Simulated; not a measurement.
# Preparing SnO2 (P4_2/mnm) as a host crystal, part 2 of 2

Aim: the runs on the perfect crystal SnO2 (P4_2/mnm) that a defect calculation needs first.

Plane-wave PAW DFT, PBEsol; relaxation of the host's cell and atoms; PAW set soft_1 (the session's first sound run).

So far. Step 3 (Dielectric tensors of the host): The principal values of the electronic dielectric tensor are 4.60, 4.60 and 4.91. The principal values of the static dielectric tensor are 10.42, 13.48 and 13.48.

## Step 4: Defect free supercell relaxed in its symmetry

This step: plane-wave PAW DFT, PBEsol; relaxation of the defect-free supercell in its symmetry; PAW set soft_1.

System of this step: SnO2 (P4_2/mnm). The cell holds 216 atoms: 72 Sn and 144 O. Its edges and angles: a = 17.246 Å, b = 17.246 Å, c = 13.485 Å, α = 54.1°, β = 54.1°, γ = 71.8°.

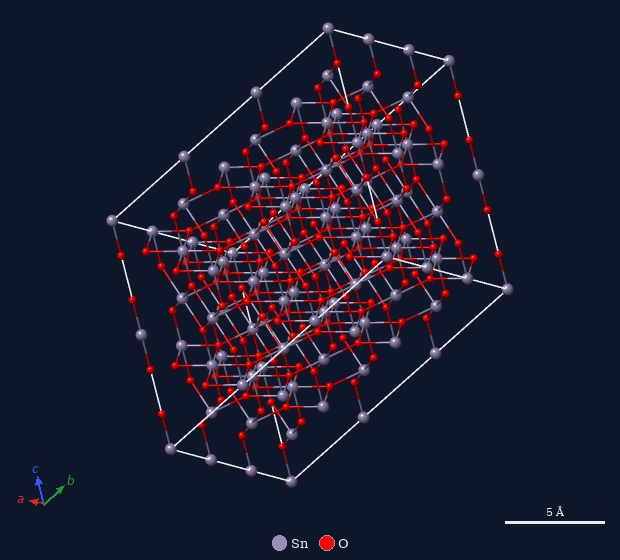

The cell of this step (tin purple, oxygen red). Some periodic images of atoms are drawn too.

The input, pristine.symmetric/input.yaml:

```yaml
crystal:
  lattice:
    - [0.0, 14.3034354667, 9.6357079698]
    - [14.3034354667, 0.0, 9.6357079698]
    - [9.5356236445, 9.5356236445, 0.0]
  atoms:
    - { symbol: Sn, position: [0.0833333333, 0.0833333333, 0.125] }
    - { symbol: Sn, position: [0.25, 0.25, 0.375] }
    - { symbol: Sn, position: [0.0, 0.0, 0.0] }
    - { symbol: Sn, position: [0.1666666667, 0.1666666667, 0.25] }
    - { symbol: O, position: [0.0187573857, 0.147909281, 0.375] }
    - { symbol: O, position: [0.1854240523, 0.3145759477, 0.125] }
    - { symbol: O, position: [0.147909281, 0.0187573857, 0.375] }
    - { symbol: O, position: [0.3145759477, 0.1854240523, 0.125] }
    - { symbol: O, position: [0.0, 0.0, 0.1531360785] }
    - { symbol: O, position: [0.1666666667, 0.1666666667, 0.4031360785] }
    - { symbol: O, position: [0.0, 0.0, 0.3468639215] }
    - { symbol: O, position: [0.1666666667, 0.1666666667, 0.0968639215] }
    - { symbol: Sn, position: [0.0833333333, 0.0833333333, 0.625] }
    - { symbol: Sn, position: [0.25, 0.25, 0.875] }
    - { symbol: Sn, position: [0.0, 0.0, 0.5] }
    - { symbol: Sn, position: [0.1666666667, 0.1666666667, 0.75] }
    - { symbol: O, position: [0.0187573857, 0.147909281, 0.875] }
    - { symbol: O, position: [0.1854240523, 0.3145759477, 0.625] }
    - { symbol: O, position: [0.147909281, 0.0187573857, 0.875] }
    - { symbol: O, position: [0.3145759477, 0.1854240523, 0.625] }
    - { symbol: O, position: [0.0, 0.0, 0.6531360785] }
    - { symbol: O, position: [0.1666666667, 0.1666666667, 0.9031360785] }
    - { symbol: O, position: [0.0, 0.0, 0.8468639215] }
    - { symbol: O, position: [0.1666666667, 0.1666666667, 0.5968639215] }
    - { symbol: Sn, position: [0.0833333333, 0.4166666667, 0.125] }
    - { symbol: Sn, position: [0.25, 0.5833333333, 0.375] }
    - { symbol: Sn, position: [0.0, 0.3333333333, 0.0] }
    - { symbol: Sn, position: [0.1666666667, 0.5, 0.25] }
    - { symbol: O, position: [0.0187573857, 0.4812426143, 0.375] }
    - { symbol: O, position: [0.1854240523, 0.647909281, 0.125] }
[... 180 atom lines left out ...]
    - { symbol: O, position: [0.8145759477, 0.6854240523, 0.875] }
    - { symbol: O, position: [0.9812426143, 0.852090719, 0.625] }
    - { symbol: O, position: [0.6666666667, 0.6666666667, 0.6531360785] }
    - { symbol: O, position: [0.8333333333, 0.8333333333, 0.9031360785] }
    - { symbol: O, position: [0.6666666667, 0.6666666667, 0.8468639215] }
    - { symbol: O, position: [0.8333333333, 0.8333333333, 0.5968639215] }
basis:
  ecutwfc: 420
  xc_grid: 2
hamiltonian:
  xc: pbesol
  pseudopotentials: { kind: paw, paw: { folder: soft_1 }, xc_functional: pbe }
kpoints:
  mp_grid: { grid: [1, 1, 1] }
scf:
  occupations: { method: fermi_dirac, width: 0.01 }
  max_iter: 100
  lower_state_search: "off"
output:
  forces: true
relax:
  f_tol: 0.015
  max_steps: 60
  escape_saddle: false
checkpoint:
  write: "../pristine.symmetric.run"
  compress: false
  write_wavefunctions: false
  write_every: 100000
```

Started as:

```sh
dft run input.yaml --threads 32 --pin off --max-ram 84787MiB --backend cuda --events-out ev --progress --plain --runs-dir out --max-vram 78GiB
```

Numbers of over 12 decimals in the logs are rounded to 6 here.

Output:

```text
[...]
device memory: the entry about to start is reckoned to put 8.7 GiB on a device that reports 171.4 GiB free (of which the cap on the GPU budget leaves the run 78.0 GiB)
GPU FFT provider: cuFFT
GPU libraries: cuBLAS 13.8.1, cuFFT 12.4.0, cuSOLVER 12.3.2
GPU matrix products: emulated (plane waves: as basis.precision tells), large ones in fixed point in workspaces of 1.00 GiB
Crystal: 216 atoms, lattice volume = 2628.470 Å³
Basis set: ecut = 420 eV, 51347 PW (Γ), exchange–correlation on 240×240×192 points (8 copies of the dense FFT grid, shifted against one another)
Bands: 1152, of which v1, the nominal top of the filled ones, is band 936 counted from 1 (935 counted from 0)
Symmetry: 144 space group operations
[...]
k-points: 1
[...]
GPU buffer pool allocated for 1382400 grid points (all kernels)
GPU transforms: local potential and band sums: pruned to the plane-wave sphere, on 120×120×90
[...]
SCF iter   1: F=—  HF=-509176.479448 eV  |Δ(HF+E_count)|=         —  Δρ=6.92e-2  dr2=9.27e1  Hψ=4128
[...]
SCF iter   7: F=-509156.210813 eV  HF=-509156.210812 eV  |Δ(HF+E_count)|=   6.82e-6  Δρ=1.00e-5  dr2=3.44e-6  Hψ=4539
SCF 1 converged in 7 iterations: F = -509156.210813 eV  dr2 = 3.44e-6
[...]
relax step   1: F+E_penalty+E_count = -509156.21081339 eV  Δ(F+E_penalty+E_count) = +0.000e0 eV  max|allowed force component| = 4.641e-3 eV/Å  Δτ_max = 0.0000 Å  (7 SCF iters, dr2 threshold 5.63e-6 eV, accepted)
[...]
SCF iter   3: F=-509156.210814 eV  HF=-509156.210814 eV  |Δ(HF+E_count)|=   9.54e-7  Δρ=1.27e-6  dr2=4.99e-8  Hψ=3661
SCF 2 converged in 3 iterations: F = -509156.210814 eV  dr2 = 4.99e-8
relax step   2: F+E_penalty+E_count = -509156.21081376 eV  Δ(F+E_penalty+E_count) = -3.729e-7 eV  max|allowed force component| = 4.618e-3 eV/Å  Δτ_max = 0.0000 Å  (3 SCF iters, accepted)
SCF converged after 3 iterations
Free energy (F): -509156.210814 eV
[...]
Internal energy: -509156.210814 eV  (E = F + TS)
E sigma→0 (E₀):  -509156.210814 eV
Fermi energy:    9.595018 eV
[...]
--- Forces (eV/Å), atoms counted from 1 ---
  atom   1  Sn    -0.00000000     0.00000000    -0.00000000
  atom   2  Sn    -0.00000000     0.00000000     0.00000000
  atom   3  Sn     0.00000000     0.00000000     0.00000000
  atom   4  Sn     0.00000000     0.00000000     0.00000000
  atom   5  O     -0.00381289     0.00381289     0.00000000
  atom   6  O     -0.00381289     0.00381289     0.00000000
  [... 210 more lines of this table ...]
  max |Σ_I F_I| component: 7.11e-17 eV/Å
--- Relaxed structure (2 steps of the walk, 2 accepted, 0 SCFs on fresh bases) ---
  F+E_penalty+E_count = -509156.21081376 eV   max|allowed force component| = 4.618e-3 eV/Å
  atoms:
    - { symbol: Sn, position: [0.083333, 0.083333, 0.125000] }
    - { symbol: Sn, position: [0.250000, 0.250000, 0.375000] }
    - { symbol: Sn, position: [0.0, 0.0, 0.0] }
    - { symbol: Sn, position: [0.166667, 0.166667, 0.25] }
    - { symbol: O, position: [0.018757, 0.147909281, 0.375000] }
    - { symbol: O, position: [0.185424, 0.314576, 0.125000] }
  [... 210 more lines of this table ...]
```

It took 3.8 s on 1 × NVIDIA GB200 with 32 threads of Arm Neoverse V2, shared host; peak memory 1.4 GiB.

Hardly anything moved in the relaxation; the energy changed by under 0.2 meV an atom.

## Step 5: Defect free supercell relaxed from displaced atoms

This step: plane-wave PAW DFT, PBEsol; relaxation of the defect-free supercell from random displacements, a test of the host's stability; PAW set soft_1.

pristine.rattled/input.yaml, as its differences from pristine.symmetric/input.yaml of step 4:

```diff
@@ -59,6 +59,6 @@
   f_tol: 0.015
-  max_steps: 60
-  escape_saddle: false
+  max_steps: 120
+  random_displacement: { amplitude: 0.06, seed: 6226 }
 checkpoint:
-  write: "../pristine.symmetric.run"
+  write: "../pristine.rattled.run"
   compress: false
```

Output:

```text
[...]
GPU FFT provider: cuFFT
GPU libraries: cuBLAS 13.8.1, cuFFT 12.4.0, cuSOLVER 12.3.2
[...]
Crystal: 216 atoms, lattice volume = 2628.470 Å³
Basis set: ecut = 420 eV, 51347 PW (Γ), exchange–correlation on 240×240×192 points (8 copies of the dense FFT grid, shifted against one another)
Bands: 1152, of which v1, the nominal top of the filled ones, is band 936 counted from 1 (935 counted from 0)
Symmetry: 1 space group operations
k-points: 1
[...]
GPU buffer pool allocated for 1382400 grid points (all kernels)
[...]
SCF iter   1: F=—  HF=-509170.412942 eV  |Δ(HF+E_count)|=         —  Δρ=6.96e-2  dr2=9.47e1  Hψ=4152
[...]
SCF iter   7: F=-509149.565658 eV  HF=-509149.565657 eV  |Δ(HF+E_count)|=   9.58e-7  Δρ=1.14e-5  dr2=3.99e-6  Hψ=3749
SCF 1 converged in 7 iterations: F = -509149.565658 eV  dr2 = 3.99e-6
[...]
relax step   1: F+E_penalty+E_count = -509149.56565833 eV  Δ(F+E_penalty+E_count) = +0.000e0 eV  max|allowed force component| = 3.120e0 eV/Å  Δτ_max = 0.0000 Å  (7 SCF iters, dr2 threshold 5.63e-6 eV, accepted)
[...]
relax step   2: F+E_penalty+E_count = -509155.07275502 eV  Δ(F+E_penalty+E_count) = -5.507e0 eV  max|allowed force component| = 1.304e0 eV/Å  Δτ_max = 0.1014 Å  (7 SCF iters, dr2 threshold 1.00e-4 eV, accepted)
relax step   3: F+E_penalty+E_count = -509156.21018824 eV  Δ(F+E_penalty+E_count) = -1.137e0 eV  max|allowed force component| = 1.385e-2 eV/Å  Δτ_max = 0.0786 Å  (7 SCF iters, dr2 threshold 1.00e-4 eV, accepted)
[...]
SCF iter   4: F=-509156.210189 eV  HF=-509156.210189 eV  |Δ(HF+E_count)|=   1.32e-8  Δρ=1.21e-6  dr2=5.15e-8  Hψ=3559
SCF 4 converged in 4 iterations: F = -509156.210189 eV  dr2 = 5.15e-8
relax step   4: F+E_penalty+E_count = -509156.21018925 eV  Δ(F+E_penalty+E_count) = -1.018e-6 eV  max|allowed force component| = 1.384e-2 eV/Å  Δτ_max = 0.0000 Å  (4 SCF iters, accepted)
SCF converged after 4 iterations
Free energy (F): -509156.210189 eV
[...]
Internal energy: -509156.210189 eV  (E = F + TS)
E sigma→0 (E₀):  -509156.210189 eV
Fermi energy:    9.595258 eV
[...]
--- Forces (eV/Å), atoms counted from 1 ---
  atom   1  Sn     0.00016796    -0.00114422    -0.00527605
  atom   2  Sn     0.00434656    -0.00315674     0.00256765
  atom   3  Sn     0.00254988     0.00325565    -0.00532943
  atom   4  Sn     0.00425817    -0.00153307     0.00241749
  atom   5  O     -0.00400450    -0.00313953    -0.00160207
  atom   6  O     -0.00321516     0.00316643    -0.00255660
  [... 210 more lines of this table ...]
  max |Σ_I F_I| component: 3.40e-4 eV/Å
--- Relaxed structure (4 steps of the walk, 4 accepted, 0 SCFs on fresh bases) ---
  F+E_penalty+E_count = -509156.21018925 eV   max|allowed force component| = 1.384e-2 eV/Å
  atoms:
    - { symbol: Sn, position: [0.083147, 0.083340, 0.125255] }
    - { symbol: Sn, position: [0.249836, 0.249973, 0.375254] }
    - { symbol: Sn, position: [-0.000237, -1.1647419265344399e-5, 0.000298] }
    - { symbol: Sn, position: [0.166526, 0.166699, 0.250190] }
    - { symbol: O, position: [0.018636, 0.147961, 0.375197] }
    - { symbol: O, position: [0.185337, 0.314613, 0.125102] }
  [... 210 more lines of this table ...]
```

Elapsed: 7.1 s, on 1 × NVIDIA GB200 with 32 threads; peak memory 1.4 GiB; 21 s of CPU time.

The steps of the relaxation:

| step | energy less that of the first step (eV) | largest force component (eV/Å) |
| --- | --- | --- |
| 1 | 0.0000 | 3.1200 |
| 2 | -5.5071 | 1.3041 |
| 3 | -6.6445 | 0.0139 |
| 4 | -6.6445 | 0.0138 |

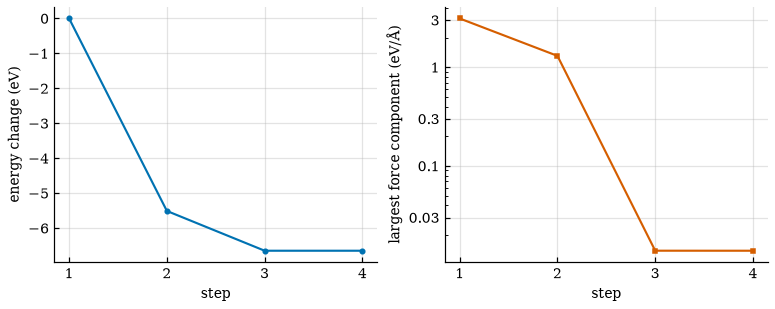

Energy and largest force along the relaxation.

The relaxation ends 31 meV an atom lower than the displaced start, with a largest force component of 0.014 eV/Å.

## Step 6: Host on a dense mesh

This step: plane-wave PAW DFT, PBEsol; single point of the defect-free host, a test of the k-point sampling; PAW set soft_1.

System of this step: SnO2 (P4_2/mnm). The structure is tetragonal, space group P4_2/mnm (No. 136). Conventional cell: a = 4.768 Å, b = 4.768 Å, c = 3.212 Å, α = 90.00°, β = 90.00°, γ = 90.00°. Nearest to Sn lie 6 O at 2.07 Å. Nearest to O lie 3 Sn at 2.07 Å. Farther neighbours and most contacts between anions are not listed.

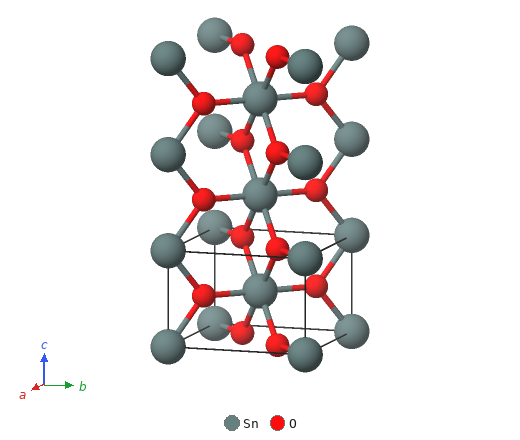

The cell of this step (tin teal, oxygen red). 1×1×3 cells are drawn. Some periodic images of atoms are drawn too.

The input, dense/input.yaml:

```yaml
crystal:
  lattice:
    - [4.7678118222, 0.0, 0.0]
    - [0.0, 4.7678118222, 0.0]
    - [0.0, 0.0, 3.2119026566]
  atoms:
    - { symbol: Sn, position: [0.5, 0.5, 0.5] }
    - { symbol: Sn, position: [0.0, 0.0, 0.0] }
    - { symbol: O, position: [0.193727843, 0.806272157, 0.5] }
    - { symbol: O, position: [0.806272157, 0.193727843, 0.5] }
    - { symbol: O, position: [0.306272157, 0.306272157, 0.0] }
    - { symbol: O, position: [0.693727843, 0.693727843, 0.0] }
basis:
  ecutwfc: 420
  xc_grid: 2
hamiltonian:
  xc: pbesol
  pseudopotentials: { kind: paw, paw: { folder: soft_1 }, xc_functional: pbe }
kpoints:
  mp_grid: { grid: [6, 6, 9] }
scf:
  occupations: { method: fermi_dirac, width: 0.01 }
  max_iter: 100
  lower_state_search: "off"
checkpoint:
  write: "../dense.run"
  compress: false
  write_wavefunctions: false
  write_every: 100000
```

Output:

```text
[...]
GPU FFT provider: cuFFT
GPU libraries: cuBLAS 13.8.1, cuFFT 12.4.0, cuSOLVER 12.3.2
[...]
Crystal: 6 atoms, lattice volume = 73.013 Å³
Basis set: ecut = 420 eV, 1435 PW (Γ), exchange–correlation on 64×64×48 points (8 copies of the dense FFT grid, shifted against one another)
Bands: 32, of which v1, the nominal top of the filled ones, is band 26 counted from 1 (25 counted from 0)
Symmetry: 16 space group operations
[...]
k-points: 50 of 324
[...]
GPU buffer pool allocated for 24576 grid points (all kernels)
[...]
SCF iter   1: F=—  HF=-14143.798690 eV  |Δ(HF+E_count)|=         —  Δρ=6.91e-2  dr2=2.56e0  Hψ=7090
[...]
SCF iter   7: F=-14143.237447 eV  HF=-14143.237447 eV  |Δ(HF+E_count)|=   1.52e-7  Δρ=6.85e-6  dr2=2.84e-8  Hψ=3964
SCF 1 converged in 7 iterations: F = -14143.237447 eV  dr2 = 2.84e-8
[...]
SCF converged after 7 iterations
Free energy (F): -14143.237447 eV
[...]
Internal energy: -14143.237447 eV  (E = F + TS)
E sigma→0 (E₀):  -14143.237447 eV
Fermi energy:    9.593027 eV
[...]
```

It took 1.2 s on 1 × NVIDIA GB200 with 32 threads; peak memory 1 GiB.

## Step 7: Defect free supercell at the zone centre

System of this step: SnO2 (P4_2/mnm). The cell holds 216 atoms: 72 Sn and 144 O. Its edges and angles: a = 17.246 Å, b = 17.246 Å, c = 13.485 Å, α = 54.1°, β = 54.1°, γ = 71.8°.

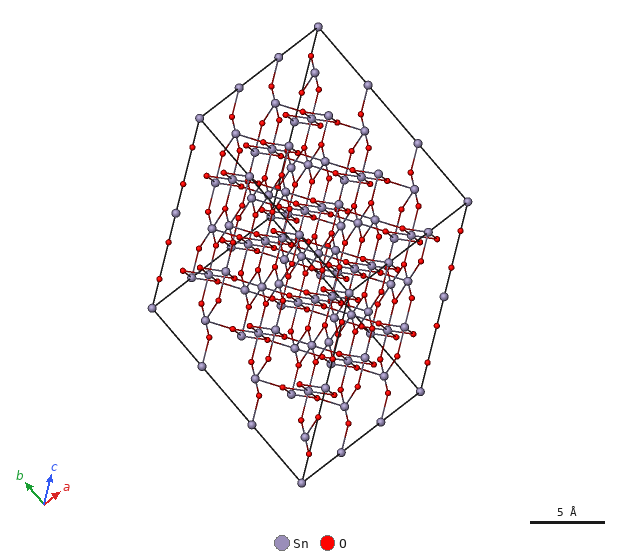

The cell of this step (tin purple, oxygen red). Some periodic images of atoms are drawn too.

pristine.sampling_gamma/input.yaml, as its differences from pristine.rattled/input.yaml of step 5:

```diff
@@ -55,10 +55,4 @@
   lower_state_search: "off"
-output:
-  forces: true
-relax:
-  f_tol: 0.015
-  max_steps: 120
-  random_displacement: { amplitude: 0.06, seed: 6226 }
 checkpoint:
-  write: "../pristine.rattled.run"
+  write: "../pristine.sampling_gamma.run"
   compress: false
```

Output:

```text
[...]
GPU FFT provider: cuFFT
GPU libraries: cuBLAS 13.8.1, cuFFT 12.4.0, cuSOLVER 12.3.2
[...]
Crystal: 216 atoms, lattice volume = 2628.470 Å³
Basis set: ecut = 420 eV, 51347 PW (Γ), exchange–correlation on 240×240×192 points (8 copies of the dense FFT grid, shifted against one another)
Bands: 1152, of which v1, the nominal top of the filled ones, is band 936 counted from 1 (935 counted from 0)
Symmetry: 144 space group operations
[...]
k-points: 1
[...]
GPU buffer pool allocated for 1382400 grid points (all kernels)
[...]
SCF iter   1: F=—  HF=-509176.479441 eV  |Δ(HF+E_count)|=         —  Δρ=6.92e-2  dr2=9.27e1  Hψ=4128
[...]
SCF iter   8: F=-509156.210814 eV  HF=-509156.210814 eV  |Δ(HF+E_count)|=   1.74e-6  Δρ=1.94e-6  dr2=8.61e-8  Hψ=3539
SCF 1 converged in 8 iterations: F = -509156.210814 eV  dr2 = 8.61e-8
[...]
SCF converged after 8 iterations
Free energy (F): -509156.210814 eV
[...]
Internal energy: -509156.210814 eV  (E = F + TS)
E sigma→0 (E₀):  -509156.210814 eV
Fermi energy:    9.595026 eV
[...]
```

Run time: 2.5 s. Hardware: 1 × NVIDIA GB200 with 32 threads; peak memory 1.4 GiB; 5.5 s of CPU time.

## Step 8: Summary of results

| Property | Result |
| --- | --- |
| primitive cell vectors, lengths | 4.768, 4.768, 3.212 Å |
| electronic dielectric constant | principal values (4.60, 4.60, 4.91) |
| static dielectric constant | principal values (10.42, 13.48, 13.48) |
| gap on the k-mesh of the response run (PBEsol) | 0.92 eV |
| supercell relaxed in its symmetry less the displaced and relaxed one | -0.001 eV |
| energy an atom at the zone centre alone less that on the dense mesh | 0.002 eV |

What this shows: Step 5: The energy fell by 6.645 eV from the randomly displaced start; the atoms end within 0.005 Å of the sites as typed, once the mean shift is taken out. The displaced cell ends within 0.01 eV of the symmetric one relaxed in its symmetry, so no lower structure shows in this supercell. The k-mesh can miss the band edges, so this gap is an upper bound at this level. All at zero temperature.

[Logs are printed without paths, hosts, clocks, repeated set-up lines and the standing remarks that a program may print on its own settings, such as how far it seeks lower states.]

[Hosts, paths, dates, database ids (printed as entryN), source tags and the programs' standing remarks are cut or masked in the printed files.]

[Runs of the host that timed out are not shown.]

[For some hosts the program warned that the k-mesh of the response run may be too coarse for force constants and the static dielectric constant; such warnings are not always shown.]

[The program warned that the k-mesh of a response run behind this text may be too coarse: force constants, and the static dielectric constant and all else formed from them, are not shown converged.]
